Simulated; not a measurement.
# GaGeTe (layers cut from the bulk crystal): the gap up the ladder of methods, part 2 of 2

Aim: the gap of GaGeTe (layers cut from the bulk crystal) at several levels of theory on one structure, with the time that each takes.

Density functionals, hybrids and G0W0, plane waves, PAW. Known limits of the many-body steps: finite bands, screening cutoff and k mesh; no spin-orbit coupling in G0W0; d shells not analysed; screening cutoff under 40 eV in some runs.

So far. Step 5 (HSE06 on the 3×3×1 mesh): Over mesh and listed points the gap is 1.641 eV, from k = (0.100, 0.000, 0.000) to k = Γ. The least direct gap found is 1.672 eV, at k = Γ. On the 3×3×1 mesh alone the same run gives 1.672 eV, so that mesh misses an edge of HSE06: 1.672 − 1.641 = +0.031 eV. HSE06 against PBE: 1.641 − 0.908 = +0.733 eV. The runs also differ in mesh (6×6×1 and 3×3×1), so how much of this comes from the functional alone is not known.

## Step 7: G0W0@PBE, 6×6×1 mesh, 678 empty bands, screening to 65 eV, PAW set soft_1 files

G0W0 replaces the xc potential by a self-energy built once from the orbitals of the start. Levels are corrected in the window of bands that the input names, at points of the mesh.

This step: G0W0 on PBE, plane waves, PAW; PAW set soft_1.

input.yaml reads:

```yaml
crystal:
  lattice:
    - [4.0721207881, 0.0, 0.0]
    - [-2.0360603941, 3.5265600498, 0.0]
    - [0.0, 0.0, 39.7]
  atoms:
    - { symbol: Te, position: [0.8863649167, 0.7727298333, 0.396238935] }
    - { symbol: Ga, position: [0.21969825, 0.4393965, 0.4283536047] }
    - { symbol: Ge, position: [0.21969825, 0.4393965, 0.4898808998] }
    - { symbol: Ge, position: [0.5530315833, 0.1060631667, 0.5101191002] }
    - { symbol: Ga, position: [0.5530315833, 0.1060631667, 0.5716463953] }
    - { symbol: Te, position: [0.8863649167, 0.7727298333, 0.603761065] }
  periodic: [true, true, false]
kpoints:
  mp_grid: { grid: [6, 6, 1] }
hamiltonian:
  xc: pbe
  pseudopotentials: { kind: paw, paw: { folder: soft_1 } }
scf:
  occupations: { method: fixed }
  convergence: { dr2_threshold: 1.0e-10 }
gw:
  n_empty_bands: 678
  ecut_chi: 65.0
  qp_bands: [v2, c2]
  qp_kpoints: band_edges
  screening: { model: contour_deformation }
```

Run with:

```
dft run input.yaml --threads 4 --pin off --max-ram 17510MiB --backend cpu --events-out ev --progress --plain --runs-dir out
```

Numbers of over 12 decimals in the logs are rounded to 6 here.

The program printed:

```text
[...]
Crystal: 6 atoms, lattice volume = 570.115 Å³
Basis set: ecut = 420 eV, 11125 PW (Γ)
Bands: 52, of which v1, the nominal top of the filled ones, is band 43 counted from 1 (42 counted from 0)
Symmetry: 12 space group operations
[...]
k-points: 7 of 36
[...]
1    45     -2.6040    -8.9938    -3.5293   -12.8508  0.7243    -2.2692    -2.2763  root
[...]
6    42     -6.8847   -15.1098     2.0237   -12.5814  0.6794    -7.4106    -7.3893  root
     6    43     -6.5762   -15.3623     1.9059   -12.9753  0.6937    -7.0769    -7.0572  root
     6    44     -2.8604    -8.1433    -3.4545   -11.8717  0.7293    -2.5816    -2.5865  root
     6    45     -2.8604    -8.1433    -3.4545   -11.8717  0.7293    -2.5816    -2.5865  root
[key lines of the parts left out:]
SCF converged after 13 iterations
Free energy (F): -30117.551854 eV
Fermi energy:    -5.061956 eV
```

The job ended after 12 min (4 threads of Arm Neoverse V1, shared host; peak memory 6.4 GiB).

Numbers from this step:

```yaml
bands_summed: 721
plane_waves_in_the_screening_matrix: 707
g0w0_gap_over_the_corrected_points: 1.727 eV
k_of_the_valence_top: 0, 0, 0
k_of_the_conduction_bottom: 0, 0, 0
starting_gap_on_the_mesh: 0.9719 eV
z_at_the_valence_top: 0.7238
z_at_the_conduction_bottom: 0.7319
least_direct_g0w0_gap_over_the_corrected_points: 1.727 eV
```

Over 6 of 7 irreducible mesh points the G0W0 gap is 1.727 eV, direct, at k = Γ. The PBE gap of this run on the mesh is 0.972 eV. Other states bound it: the two that bound the G0W0 gap lie 0.977 eV apart in PBE, so state for state the correction is 1.727 − 0.977 = +0.750 eV, while gap against gap it is 1.727 − 0.972 = +0.755 eV.

## Step 8: All levels together

Each gap is the least one over the points named; times are wall times on shared hosts, not benchmarks. A G0W0 time includes the run's own self-consistent start. Runs with listed points see these and the mesh alone, so an edge that moves elsewhere is missed. Rows marked * are further runs, not shown as steps, whose inputs differ from the G0W0 step on the same start in the columns given; solver thresholds can differ too. Rows marked ? have an edge level that the program doubts.

```
     level   mesh       files, cutoff  bands summed, screening                          points  gap (eV)            valence top  conduction bottom  least direct gap (eV)     time
       PBE  6×6×1  soft_1 PAW, 420 eV                        -                   mesh and path     0.908  (0.100, 0.000, 0.000)                  Γ                  0.972     10 s
   PBE+SOC  6×6×1  soft_1 PAW, 420 eV                        -                   mesh and path     0.810  (0.050, 0.000, 0.000)                  Γ                  0.823  2.8 min
    r2SCAN  6×6×1  soft_1 PAW, 500 eV                        -          mesh and listed points     1.212  (0.100, 0.000, 0.000)                  Γ                  1.247     18 s
     HSE06  3×3×1  soft_1 PAW, 420 eV                        -          mesh and listed points     1.641  (0.100, 0.000, 0.000)                  Γ                  1.672  2.2 min
      PBE0  3×3×1  soft_1 PAW, 420 eV                        -          mesh and listed points     2.278  (0.100, 0.000, 0.000)                  Γ                  2.321  2.2 min
G0W0@PBE*?  6×6×1  soft_1 PAW, 420 eV             154, 19.5 eV  6 of 7 irreducible mesh points     1.749                      Γ                  Γ                  1.749     73 s
 G0W0@PBE*  6×6×1  soft_1 PAW, 420 eV               358, 39 eV  6 of 7 irreducible mesh points     1.670                      Γ                  Γ                  1.670  3.2 min
  G0W0@PBE  6×6×1  soft_1 PAW, 420 eV               721, 65 eV  6 of 7 irreducible mesh points     1.727                      Γ                  Γ                  1.727   12 min
 G0W0@PBE*  3×3×1  soft_1 PAW, 420 eV               358, 39 eV  2 of 3 irreducible mesh points     1.376                      Γ                  Γ                  1.376     41 s
```

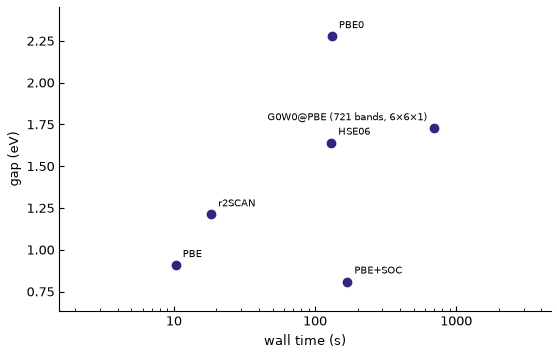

Gap against wall time for the runs shown as steps.

## Step 9: Summary of results

| Quantity | Value |
| --- | --- |
| PBE, over mesh and path | 0.908 eV |
| PBE+SOC, over mesh and path | 0.810 eV |
| r2SCAN, over mesh and listed points | 1.212 eV |
| HSE06, over mesh and listed points | 1.641 eV |
| PBE0, over mesh and listed points | 2.278 eV |
| G0W0@PBE (721 bands, 6×6×1), over 6 of 7 irreducible mesh points | 1.727 eV |
| known limits | finite bands, screening cutoff and k mesh; no spin-orbit coupling in G0W0; d shells not analysed; screening cutoff under 40 eV in some runs |

The rows run from 0.810 eV (PBE+SOC) to 2.278 eV (PBE0). They differ in mesh, plane-wave cutoff, bands and screening cutoff of G0W0 and the points over which the gap was sought as well as in level, so only pairs that share these are like for like. PBE0 against HSE06: 2.278 − 1.641 = +0.637 eV, with the same mesh, files and cutoff, and both edges at the same k points. G0W0@PBE (721 bands, 6×6×1) moves the gap of its own start on the mesh by 1.727 − 0.972 = +0.755 eV, with other states at the edges (they lie 0.977 eV apart at the start). Over mesh and path, PBE puts the valence top at k = (0.100, 0.000, 0.000), where no G0W0 correction was computed. The G0W0 gap over the whole zone is therefore not known from this run; at its settings it can only be equal to or under the 1.727 eV found, and no correction is carried over from another point. For the start itself the gap is 0.908 eV over mesh and path and 0.972 eV on the mesh of the G0W0 run. What spin-orbit coupling does to the G0W0 levels was not computed, so no sum with the G0W0 gap is formed. For G0W0@PBE: from 154 bands and 19.5 eV to 721 bands and 65 eV the gap moves by 1.727 − 1.749 = −0.022 eV (rung by rung 1.749, 1.670, 1.727 eV); bands and screening cutoff rise together, so their parts are not told apart. An edge row is in doubt in the run with 154 bands, so no limit is drawn and it is not known. With the 3×3×1 mesh in place of the 6×6×1 mesh and all else as in the G0W0@PBE row with 358 bands, the gap differs by 1.376 − 1.670 = −0.294 eV, and that of the start by 0.953 − 0.972 = −0.019 eV. The G0W0 runs are scalar-relativistic. One-shot GW is known to converge slowly in bands for compounds with shallow d shells. The cell holds Ga; the filling of the d shell and its place against the gap were not analysed here. G0W0 is shown with one set of atomic data (soft_1 PAW), so the error from the files is not known here. A screening cutoff under 40 eV is crude: G0W0@PBE with 154 bands at 19.5 eV and G0W0@PBE with 358 bands at 39 eV. Failed or unusable runs of this series, left out of the table: G0W0@HSE06 (6×6×1 mesh, soft_1 PAW files, 420 eV, 315 empty bands) reached its time limit after 20 min; G0W0@PBE (6×6×1 mesh, soft_1 PAW files, 420 eV, 1246 empty bands) reached its time limit after 25 min.

[Paths, hosts, dates, memory and timing lines, banners, echoed tables and standing remarks are left out of the program output.]

[Logs are printed without paths, hosts, clocks, repeated set-up lines and the standing remarks that a program may print on its own settings, such as how far it seeks lower states.]

[Runs of the session that timed out or met a known fault of the program may be left out.]

[Cells called generated may have been cut or substituted from an entry of the Crystallography Open Database or the Materials Project.]

[Hosts, paths, dates, database ids (printed as entryN), source tags and the programs' standing remarks are cut or masked in the printed files.]
